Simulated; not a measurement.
# C2H6FNSi: molecular dynamics (part 1 of 3)

The run: molecular dynamics of C2H6FNSi. Method and program: UKS r2SCAN-d4/def2-SVP.

The geometry comes from this level: PBE0-D4/def2-TZVP. Figures and captions count atoms from 1; the log counts them from 0 in places.

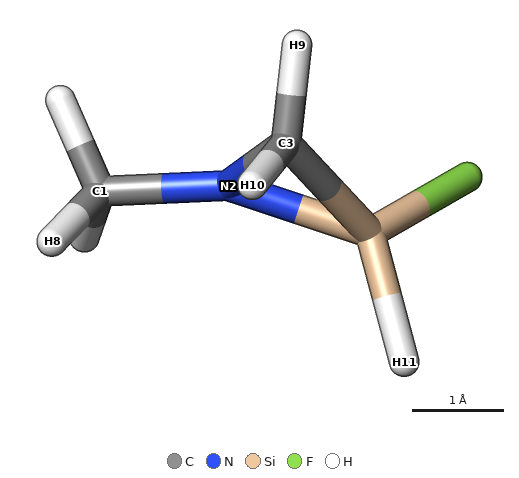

Fig. 1: The starting structure (stick view, seen at a tilt; atoms are numbered from 1 in the order of the input).

The input
```yaml
crystal:
  periodic: [false, false, false]
  atoms:
    - {symbol: C, position_ang: [-0.805568, 0.172887, 1.349911]}
    - {symbol: N, position_ang: [-0.176164, 0.191121, 0.070994]}
    - {symbol: C, position_ang: [1.230371, -0.194436, -0.225607]}
    - {symbol: Si, position_ang: [-0.017720, -0.073607, -1.553120]}
    - {symbol: F, position_ang: [-0.104705, 1.142153, -2.576507]}
    - {symbol: H, position_ang: [-1.871896, 0.380023, 1.239296]}
    - {symbol: H, position_ang: [-0.381333, 0.934191, 2.014976]}
    - {symbol: H, position_ang: [-0.697220, -0.802249, 1.843114]}
    - {symbol: H, position_ang: [1.978625, 0.581615, -0.051472]}
    - {symbol: H, position_ang: [1.546429, -1.170223, 0.156875]}
    - {symbol: H, position_ang: [-0.635419, -1.218576, -2.247959]}
basis:
  gaussian: {orbitals: def2-SVP}
magnetization: {spin_polarized: true, initial_magnetization: 0}
hamiltonian: {xc: {name: r2SCAN}, dispersion: d4}
md: {timestep: 2 fs, n_steps: 50, ensemble: nvt_nose_hoover, temperature: 300, initial_velocities: maxwell_boltzmann, seed: 79}
```

Run on 4 threads of Arm Neoverse V2, 23 GiB of memory available, shared host.

Run as:
```bash
dft run in.yaml --threads 4 --pin off --events-out ev --progress --plain --max-ram 10444MiB
```

Log
```
Functional definition: r2SCAN
  name "r2SCAN"
  cite "Furness, Kaplan, Ning, Perdew & Sun, J. Phys. Chem. Lett. 11, 8208 (2020) doi:10.1021/acs.jpclett.0c02405"
  cite "Furness, Kaplan, Ning, Perdew & Sun, J. Phys. Chem. Lett. 11, 9248 (2020) doi:10.1021/acs.jpclett.0c03077"
  parent r2scan
  parameter k0 = 0.174
  parameter k1 = 0.065
  parameter a1 = 4.9479
  exchange = r2scan_x(k0 = k0, k1 = k1, a1 = a1)
  correlation = r2scan_c
1180 factors; their error is unknown
mean field evaluation 1: about -14235.7147 eV, gradient 4.5e1 eV
mean field evaluation 2: about -14210.2477 eV, gradient 8.4e1 eV
mean field evaluation 4: about -14245.2253 eV, gradient 6.1e0 eV
mean field evaluation 8: about -14245.3618 eV, gradient 1.0e-1 eV
mean field evaluation 16: about -14245.2865 eV, gradient 2.1e-4 eV
mean field -14245.28653097 eV, -523.5046242110 hartree, gradient 3.5e-5 eV, S^2 0.000000; 0 other end points of the search recorded, 0 dependent functions left out
the calculation of the forces begins
reference -14245.28654236 eV, -523.5046246299 hartree; 24, 24 occupied and 80, 80 virtual orbitals, 1180 factors
md step     0: t =     0.00 fs  T =   300.0 K  F+E_penalty+E_count = -14245.33993068 eV  E_kin = 0.349002 eV  conserved = -14244.99092869 eV  (32 SCF iters)
these checks for a lower state are left out or cut short: starts, cluster_reference, orbital_swaps, neighbouring_geometries, increment
1180 factors; their error is unknown
mean field -14245.21112425 eV, -523.5018530652 hartree, gradient 1.3e-5 eV, S^2 0.000000; 0 other end points of the search recorded, 0 dependent functions left out
the calculation of the forces begins
reference -14245.21113565 eV, -523.5018534843 hartree; 24, 24 occupied and 80, 80 virtual orbitals, 1180 factors
md step     1: t =     2.00 fs  T =   256.0 K  F+E_penalty+E_count = -14245.26445818 eV  E_kin = 0.297801 eV  conserved = -14244.96666109 eV  (34 SCF iters, 3 dispersion substeps)
[... from here on the SCF iterations and repeated set-up lines of each step are left out, up to the last step ...]
md step     2: t =     4.00 fs  T =   231.0 K  F+E_penalty+E_count = -14245.24323439 eV  E_kin = 0.268770 eV  conserved = -14244.97450354 eV  (34 SCF iters, 3 dispersion substeps)
md step     3: t =     6.00 fs  T =   210.5 K  F+E_penalty+E_count = -14245.22299213 eV  E_kin = 0.244835 eV  conserved = -14244.97827519 eV  (34 SCF iters, 3 dispersion substeps)
md step     4: t =     8.00 fs  T =   172.2 K  F+E_penalty+E_count = -14245.16284941 eV  E_kin = 0.200367 eV  conserved = -14244.96272222 eV  (34 SCF iters, 3 dispersion substeps)
md step     5: t =    10.00 fs  T =   192.9 K  F+E_penalty+E_count = -14245.21060604 eV  E_kin = 0.224398 eV  conserved = -14244.98663413 eV  (34 SCF iters, 3 dispersion substeps)
md step     6: t =    12.00 fs  T =   153.1 K  F+E_penalty+E_count = -14245.14437910 eV  E_kin = 0.178159 eV  conserved = -14244.96688326 eV  (34 SCF iters, 3 dispersion substeps)
md step     7: t =    14.00 fs  T =   134.7 K  F+E_penalty+E_count = -14245.13221807 eV  E_kin = 0.156733 eV  conserved = -14244.97641023 eV  (33 SCF iters, 3 dispersion substeps)
md step     8: t =    16.00 fs  T =   116.1 K  F+E_penalty+E_count = -14245.10946398 eV  E_kin = 0.135118 eV  conserved = -14244.97556411 eV  (35 SCF iters, 3 dispersion substeps)
md step     9: t =    18.00 fs  T =    95.8 K  F+E_penalty+E_count = -14245.07409488 eV  E_kin = 0.111392 eV  conserved = -14244.96422928 eV  (35 SCF iters, 3 dispersion substeps)
md step    10: t =    20.00 fs  T =   147.7 K  F+E_penalty+E_count = -14245.15410361 eV  E_kin = 0.171836 eV  conserved = -14244.98422843 eV  (36 SCF iters, 3 dispersion substeps)
md step    11: t =    22.00 fs  T =   158.3 K  F+E_penalty+E_count = -14245.14972483 eV  E_kin = 0.184117 eV  conserved = -14244.96818822 eV  (35 SCF iters, 3 dispersion substeps)
md step    12: t =    24.00 fs  T =   181.3 K  F+E_penalty+E_count = -14245.18439762 eV  E_kin = 0.210957 eV  conserved = -14244.97678674 eV  (34 SCF iters, 3 dispersion substeps)
md step    13: t =    26.00 fs  T =   200.3 K  F+E_penalty+E_count = -14245.20530654 eV  E_kin = 0.233040 eV  conserved = -14244.97654695 eV  (34 SCF iters, 3 dispersion substeps)
md step    14: t =    28.00 fs  T =   194.7 K  F+E_penalty+E_count = -14245.19064393 eV  E_kin = 0.226471 eV  conserved = -14244.96948675 eV  (35 SCF iters, 3 dispersion substeps)
md step    15: t =    30.00 fs  T =   218.9 K  F+E_penalty+E_count = -14245.23110982 eV  E_kin = 0.254672 eV  conserved = -14244.98290545 eV  (34 SCF iters, 3 dispersion substeps)
md step    16: t =    32.00 fs  T =   192.8 K  F+E_penalty+E_count = -14245.18572860 eV  E_kin = 0.224335 eV  conserved = -14244.96907088 eV  (34 SCF iters, 3 dispersion substeps)
md step    17: t =    34.00 fs  T =   177.2 K  F+E_penalty+E_count = -14245.17589674 eV  E_kin = 0.206119 eV  conserved = -14244.97860900 eV  (33 SCF iters, 3 dispersion substeps)
md step    18: t =    36.00 fs  T =   143.2 K  F+E_penalty+E_count = -14245.13414249 eV  E_kin = 0.166619 eV  conserved = -14244.97742080 eV  (32 SCF iters, 3 dispersion substeps)
md step    19: t =    38.00 fs  T =    78.9 K  F+E_penalty+E_count = -14245.04722027 eV  E_kin = 0.091845 eV  conserved = -14244.96606876 eV  (34 SCF iters, 3 dispersion substeps)
md step    20: t =    40.00 fs  T =    91.0 K  F+E_penalty+E_count = -14245.07202110 eV  E_kin = 0.105815 eV  conserved = -14244.97757210 eV  (35 SCF iters, 3 dispersion substeps)
md step    21: t =    42.00 fs  T =   102.4 K  F+E_penalty+E_count = -14245.07603029 eV  E_kin = 0.119085 eV  conserved = -14244.96914465 eV  (35 SCF iters, 3 dispersion substeps)
md step    22: t =    44.00 fs  T =   146.6 K  F+E_penalty+E_count = -14245.13272545 eV  E_kin = 0.170493 eV  conserved = -14244.97558906 eV  (33 SCF iters, 3 dispersion substeps)
md step    23: t =    46.00 fs  T =   197.3 K  F+E_penalty+E_count = -14245.19444267 eV  E_kin = 0.229554 eV  conserved = -14244.97993471 eV  (34 SCF iters, 3 dispersion substeps)
md step    24: t =    48.00 fs  T =   192.8 K  F+E_penalty+E_count = -14245.17717103 eV  E_kin = 0.224303 eV  conserved = -14244.96990626 eV  (34 SCF iters, 3 dispersion substeps)
md step    25: t =    50.00 fs  T =   216.5 K  F+E_penalty+E_count = -14245.21254622 eV  E_kin = 0.251807 eV  conserved = -14244.97994795 eV  (33 SCF iters, 3 dispersion substeps)
md step    26: t =    52.00 fs  T =   188.6 K  F+E_penalty+E_count = -14245.17101230 eV  E_kin = 0.219413 eV  conserved = -14244.97302434 eV  (34 SCF iters, 3 dispersion substeps)
md step    27: t =    54.00 fs  T =   172.7 K  F+E_penalty+E_count = -14245.14817709 eV  E_kin = 0.200889 eV  conserved = -14244.97076545 eV  (34 SCF iters, 3 dispersion substeps)
md step    28: t =    56.00 fs  T =   189.0 K  F+E_penalty+E_count = -14245.17754911 eV  E_kin = 0.219922 eV  conserved = -14244.98324175 eV  (34 SCF iters, 3 dispersion substeps)
md step    29: t =    58.00 fs  T =   128.7 K  F+E_penalty+E_count = -14245.08893025 eV  E_kin = 0.149740 eV  conserved = -14244.96674849 eV  (34 SCF iters, 3 dispersion substeps)
md step    30: t =    60.00 fs  T =   123.5 K  F+E_penalty+E_count = -14245.08920350 eV  E_kin = 0.143672 eV  conserved = -14244.97470871 eV  (36 SCF iters, 3 dispersion substeps)
md step    31: t =    62.00 fs  T =   105.0 K  F+E_penalty+E_count = -14245.06873775 eV  E_kin = 0.122191 eV  conserved = -14244.97726075 eV  (35 SCF iters, 3 dispersion substeps)
md step    32: t =    64.00 fs  T =    84.0 K  F+E_penalty+E_count = -14245.03101849 eV  E_kin = 0.097737 eV  conserved = -14244.96532870 eV  (35 SCF iters, 3 dispersion substeps)
md step    33: t =    66.00 fs  T =   131.7 K  F+E_penalty+E_count = -14245.10161607 eV  E_kin = 0.153155 eV  conserved = -14244.98211033 eV  (34 SCF iters, 3 dispersion substeps)
md step    34: t =    68.00 fs  T =   124.2 K  F+E_penalty+E_count = -14245.07458404 eV  E_kin = 0.144476 eV  conserved = -14244.96573063 eV  (34 SCF iters, 3 dispersion substeps)
md step    35: t =    70.00 fs  T =   173.5 K  F+E_penalty+E_count = -14245.13814126 eV  E_kin = 0.201882 eV  conserved = -14244.97426508 eV  (34 SCF iters, 3 dispersion substeps)
md step    36: t =    72.00 fs  T =   197.9 K  F+E_penalty+E_count = -14245.17162040 eV  E_kin = 0.230255 eV  conserved = -14244.98242254 eV  (34 SCF iters, 3 dispersion substeps)
md step    37: t =    74.00 fs  T =   173.4 K  F+E_penalty+E_count = -14245.11912861 eV  E_kin = 0.201718 eV  conserved = -14244.96158273 eV  (35 SCF iters, 3 dispersion substeps)
md step    38: t =    76.00 fs  T =   219.0 K  F+E_penalty+E_count = -14245.19209585 eV  E_kin = 0.254745 eV  conserved = -14244.98488694 eV  (34 SCF iters, 3 dispersion substeps)
md step    39: t =    78.00 fs  T =   178.9 K  F+E_penalty+E_count = -14245.12528960 eV  E_kin = 0.208105 eV  conserved = -14244.96818423 eV  (34 SCF iters, 3 dispersion substeps)
md step    40: t =    80.00 fs  T =   164.3 K  F+E_penalty+E_count = -14245.10451033 eV  E_kin = 0.191157 eV  conserved = -14244.96739604 eV  (34 SCF iters, 3 dispersion substeps)
md step    41: t =    82.00 fs  T =   175.4 K  F+E_penalty+E_count = -14245.12951642 eV  E_kin = 0.204088 eV  conserved = -14244.98254459 eV  (33 SCF iters, 3 dispersion substeps)
md step    42: t =    84.00 fs  T =   140.8 K  F+E_penalty+E_count = -14245.06317690 eV  E_kin = 0.163831 eV  conserved = -14244.95937190 eV  (34 SCF iters, 3 dispersion substeps)
md step    43: t =    86.00 fs  T =   184.5 K  F+E_penalty+E_count = -14245.13224268 eV  E_kin = 0.214586 eV  conserved = -14244.98073299 eV  (33 SCF iters, 3 dispersion substeps)
md step    44: t =    88.00 fs  T =   173.0 K  F+E_penalty+E_count = -14245.10295435 eV  E_kin = 0.201301 eV  conserved = -14244.96812463 eV  (33 SCF iters, 3 dispersion substeps)
md step    45: t =    90.00 fs  T =   182.1 K  F+E_penalty+E_count = -14245.10646407 eV  E_kin = 0.211807 eV  conserved = -14244.96453870 eV  (34 SCF iters, 3 dispersion substeps)
md step    46: t =    92.00 fs  T =   225.7 K  F+E_penalty+E_count = -14245.17249404 eV  E_kin = 0.262569 eV  conserved = -14244.98375021 eV  (35 SCF iters, 3 dispersion substeps)
md step    47: t =    94.00 fs  T =   197.1 K  F+E_penalty+E_count = -14245.11028176 eV  E_kin = 0.229291 eV  conserved = -14244.95891265 eV  (33 SCF iters, 3 dispersion substeps)
md step    48: t =    96.00 fs  T =   244.3 K  F+E_penalty+E_count = -14245.17606465 eV  E_kin = 0.284244 eV  conserved = -14244.97401925 eV  (33 SCF iters, 3 dispersion substeps)
md step    49: t =    98.00 fs  T =   264.4 K  F+E_penalty+E_count = -14245.19330065 eV  E_kin = 0.307555 eV  conserved = -14244.97284352 eV  (33 SCF iters, 3 dispersion substeps)
these checks for a lower state are left out or cut short: starts, cluster_reference, orbital_swaps, neighbouring_geometries, increment
1180 factors; their error is unknown
mean field -14245.11171991 eV, -523.4982000231 hartree, gradient 1.5e-5 eV, S^2 0.000000; 0 other end points of the search recorded, 0 dependent functions left out
the calculation of the forces begins
reference -14245.11173126 eV, -523.4982004403 hartree; 24, 24 occupied and 80, 80 virtual orbitals, 1180 factors
1180 factors; their error is unknown
mean field evaluation 416: about -14245.1863 eV, gradient 1.1e-1 eV
mean field -14245.11171991 eV, -523.4982000231 hartree, gradient 2.0e-5 eV, S^2 0.000000; 1 other end points of the search recorded, 0 dependent functions left out
the calculation of the forces begins
reference -14245.11173126 eV, -523.4982004403 hartree; 24, 24 occupied and 80, 80 virtual orbitals, 1180 factors
md step    50: t =   100.00 fs  T =   254.1 K  F+E_penalty+E_count = -14245.16479310 eV  E_kin = 0.295577 eV  conserved = -14244.96125424 eV  (34 SCF iters, 3 dispersion substeps)
```

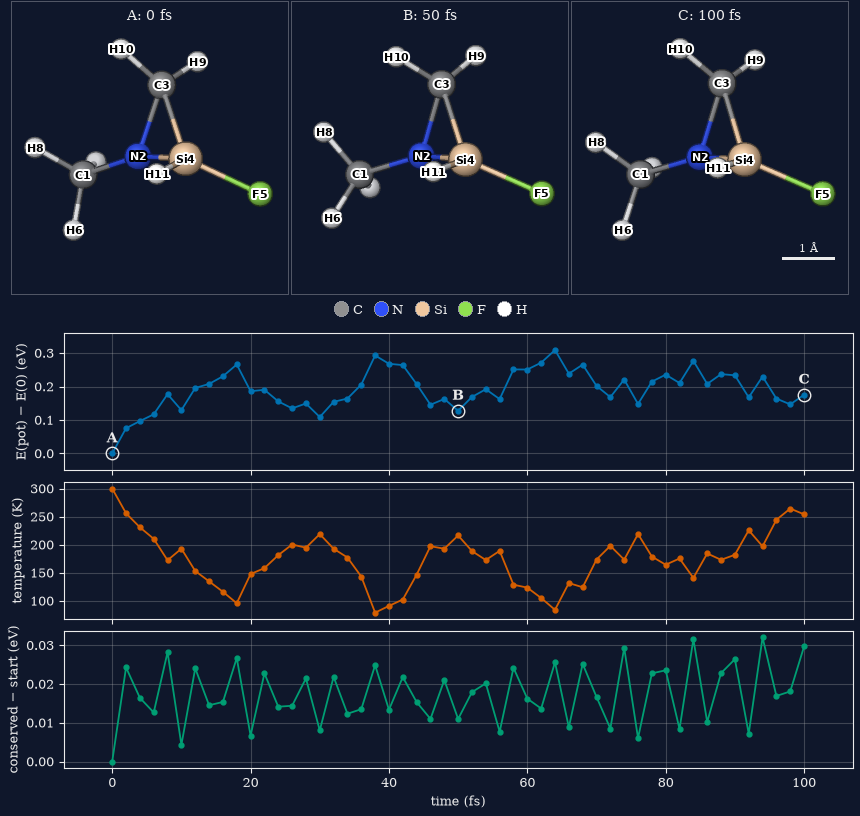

Fig. 2: Frames of the molecular dynamics (ball-and-stick, seen at a tilt) above the curves, on which the letters mark them. The trajectory kept here has 51 frames over 100 fs. The temperature starts at 300 K, ranges from 79 to 300 K and averages 177 K over the second half. The potential energy ends 0.175 eV above its first value. The conserved quantity stays within 0.032 eV. After an unweighted best fit of the last frame on the first, the root-mean-square displacement is 0.10 Å.

```
Total energy: -14245.16480445 eV, -523.5001508442 hartree
Atom 0 at    -0.820578     0.132151     1.378745 Å, force    -0.778840     1.577923     0.195971 eV/Å
Atom 1 at    -0.171902     0.251851     0.088198 Å, force     0.042339    -0.535589     1.057892 eV/Å
Atom 2 at     1.259741    -0.217796    -0.238937 Å, force    -0.787238    -0.461499     0.267399 eV/Å
Atom 3 at    -0.039838    -0.069720    -1.531974 Å, force     0.669523     0.693732    -1.202722 eV/Å
Atom 4 at    -0.084274     1.151181    -2.638106 Å, force    -0.147854    -0.566063     0.613506 eV/Å
Atom 5 at    -1.962422     0.164546     1.289555 Å, force     1.302907     0.178536    -0.063660 eV/Å
Atom 6 at    -0.491756     0.971497     2.106122 Å, force    -0.466890    -0.969974    -0.972285 eV/Å
Atom 7 at    -0.599074    -0.805271     1.877122 Å, force     0.307388    -0.695546     0.198638 eV/Å
Atom 8 at     1.997873     0.552537     0.016638 Å, force     0.295147    -0.147655    -0.111219 eV/Å
Atom 9 at     1.527164    -1.282369     0.065478 Å, force    -0.176947     1.019682     0.043982 eV/Å
Atom 10 at    -0.531746    -1.254787    -2.252079 Å, force    -0.259536    -0.093549    -0.027503 eV/Å
Dipole moment:    -0.096610    -0.305501     0.275305 e Å
```

Trajectory as extended XYZ (Å, eV, eV/Å), 51 frames, from step=0 to step=50
```
11
Properties=species:S:1:pos:R:3:forces:R:3 step=0 time_fs=0.0 energy=-14245.33993 temperature=300.0
C    -0.8056    0.1729    1.3499    0.0808   0.0243  -0.1794
N    -0.1762    0.1911    0.0710   -0.0705   0.1231   0.4412
C     1.2304   -0.1944   -0.2256   -0.1108   0.0306  -0.0211
Si   -0.0177   -0.0736   -1.5531   -0.0842  -0.8627  -0.0786
F    -0.1047    1.1422   -2.5765   -0.0634   0.8686  -0.7308
H    -1.8719    0.3800    1.2393   -0.3078   0.0594  -0.0046
H    -0.3813    0.9342    2.0150    0.1027   0.2147   0.2320
H    -0.6972   -0.8022    1.8431    0.0162  -0.2850   0.1801
H     1.9786    0.5816   -0.0515    0.3156   0.2754   0.0715
H     1.5464   -1.1702    0.1569    0.1432  -0.3629   0.1541
H    -0.6354   -1.2186   -2.2480   -0.0218  -0.0855  -0.0643
11
Properties=species:S:1:pos:R:3:forces:R:3 step=1 time_fs=2.0 energy=-14245.26446 temperature=256.0
C    -0.8120    0.1723    1.3535    1.2612  -1.6236   0.1538
N    -0.1558    0.1976    0.0774   -0.6002  -0.1016   0.4551
C     1.2349   -0.1990   -0.2115    0.0522   0.6484  -0.4314
Si   -0.0274   -0.0763   -1.5601    0.4105  -0.4376   0.6549
F    -0.1017    1.1458   -2.5820   -0.0817   0.7753  -0.6467
H    -1.8534    0.3368    1.2242   -1.4104   0.2599  -0.1838
H    -0.4225    0.9569    1.9985    0.2189   0.2851   0.5128
H    -0.7007   -0.8493    1.8836   -0.0060   1.1944  -0.5424
H     1.9634    0.6271   -0.0678    0.1388  -0.4169   0.0491
H     1.5500   -1.1839    0.1534    0.2265  -0.1875   0.2194
H    -0.6438   -1.2044   -2.2390   -0.2099  -0.3959  -0.2409
11
Properties=species:S:1:pos:R:3:forces:R:3 step=2 time_fs=4.0 energy=-14245.24323 temperature=231.0
C    -0.8144    0.1664    1.3576    0.3268  -0.9888   0.1836
N    -0.1371    0.2038    0.0851   -1.0554  -0.2826   0.3577
C     1.2397   -0.2014   -0.1987    0.2647   0.5861  -0.6554
Si   -0.0366   -0.0796   -1.5663    0.7044  -0.2016   1.0973
F    -0.0989    1.1510   -2.5888   -0.0986   0.5793  -0.4840
H    -1.8888    0.3035    1.2021   -0.2229   0.1188  -0.0455
H    -0.4554    0.9905    2.0017   -0.0091  -0.2059   0.2215
H    -0.7045   -0.8507    1.9032    0.0867   1.2840  -0.6166
H     1.9534    0.6566   -0.0822    0.1041  -0.8351   0.0707
H     1.5622   -1.2048    0.1584    0.1326   0.3446   0.1024
H    -0.6601   -1.2055   -2.2393   -0.2333  -0.3987  -0.2317
11
Properties=species:S:1:pos:R:3:forces:R:3 step=3 time_fs=6.0 energy=-14245.22299 temperature=210.5
C    -0.8157    0.1574    1.3623   -0.9073   0.8886  -0.3895
N    -0.1212    0.2093    0.0938   -1.3740  -0.3822   0.1422
C     1.2453   -0.2020   -0.1880    0.1388   0.1157  -0.8855
Si   -0.0448   -0.0832   -1.5709    0.7763  -0.1966   1.2542
F    -0.0964    1.1574   -2.5966   -0.1154   0.3051  -0.2674
H    -1.9328    0.2748    1.1783    1.0742   0.0098   0.1726
H    -0.4885    1.0162    2.0133   -0.2067  -0.6443  -0.1384
H    -0.7049   -0.8029    1.8993    0.2811   0.0144  -0.0014
H     1.9474    0.6541   -0.0940    0.3744  -0.6288   0.1277
H     1.5794   -1.2125    0.1673    0.0311   0.5952   0.0196
H    -0.6855   -1.2218   -2.2485   -0.0725  -0.0769  -0.0342
11
Properties=species:S:1:pos:R:3:forces:R:3 step=4 time_fs=8.0 energy=-14245.16285 temperature=172.2
C    -0.8200    0.1512    1.3658   -1.1536   2.3517  -1.2552
N    -0.1092    0.2137    0.1029   -1.4867  -0.3916  -0.1347
C     1.2513   -0.2022   -0.1802   -0.2603  -0.1961  -1.1561
Si   -0.0519   -0.0871   -1.5738    0.7821  -0.1867   1.2775
F    -0.0940    1.1644   -2.6049   -0.1306  -0.0121  -0.0199
H    -1.9357    0.2465    1.1611    1.0733   0.0097   0.2055
H    -0.5296    1.0173    2.0197   -0.1474  -0.5156  -0.1573
H    -0.6945   -0.7545    1.8953    0.4830  -1.5748   0.8226
H     1.9558    0.6275   -0.1008    0.7088  -0.0538   0.1566
H     1.5979   -1.1974    0.1769    0.0104   0.2840   0.0787
H    -0.7135   -1.2410   -2.2590    0.1209   0.2853   0.1824
11
Properties=species:S:1:pos:R:3:forces:R:3 step=5 time_fs=10.0 energy=-14245.21061 temperature=192.9
C    -0.8279    0.1526    1.3652    0.1520   0.6195  -0.7176
N    -0.1012    0.2170    0.1116   -1.3672  -0.3193  -0.4137
C     1.2565   -0.2031   -0.1761   -0.3739   0.1368  -1.3464
Si   -0.0579   -0.0912   -1.5749    0.8584   0.0186   1.2740
F    -0.0919    1.1714   -2.6133   -0.1414  -0.3400   0.2396
H    -1.8975    0.2185    1.1517   -0.2781   0.0391  -0.0280
H    -0.5764    0.9986    2.0200    0.1156   0.1409   0.1846
H    -0.6657   -0.7664    1.9228    0.2555  -0.6043   0.2027
H     1.9913    0.5989   -0.1017    0.5542   0.1667   0.1055
H     1.6168   -1.1714    0.1896    0.0135  -0.3086   0.2160
H    -0.7370   -1.2494   -2.2625    0.2115   0.4507   0.2834
```

Time and hardware: the run behind this (11 atoms in its input) needed 2.7 min on 4 threads of Arm Neoverse V2. The machine was shared with other jobs. The program was a development build.
